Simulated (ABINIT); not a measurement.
# TlBr: electron bands

TlBr in the cubic space group Pm3̄m, with a = 3.980 Å. The plot shows bands calculated in ABINIT with the PBE functional (a plane-wave cutoff of 735 eV). Dots are the computed points. Zero is the top of the valence band.

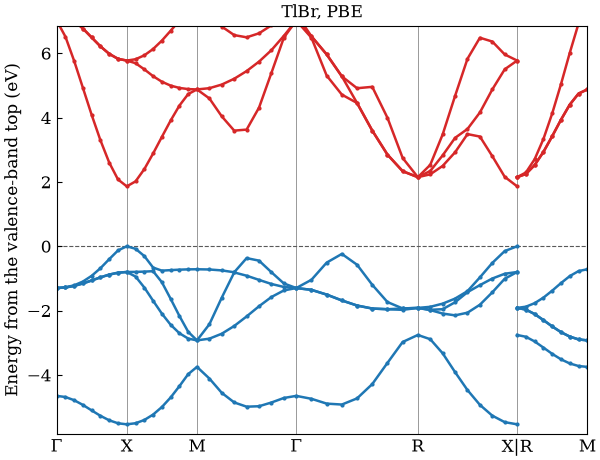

**Where on the path does the valence band peak?** At X.

**Where does the lowest empty state lie?** At X.

**Is the gap on this path direct, and how large is it?** Direct, 1.86 eV.

Gaps from PBE tend to fall short of measured ones, often by a third or more. Spin–orbit coupling is left out; with Tl in the crystal it would split and shift some of these bands, gaps included.

Measured cost of this study's runs, whether or not they are used above (ABINIT, PBE, TlBr, 2 atoms, cutoff 27 Ha), all on 1 thread of Intel Xeon Platinum 8375C at 2.90GHz (Ice Lake), shared host:

| run | k-mesh | wall time |
| --- | --- | --- |
| SCF | 6×6×6 | 34 s |
| bands | – | 41 s |

Each time is that of one step. Some steps read the files of earlier runs, which need not all be listed here.
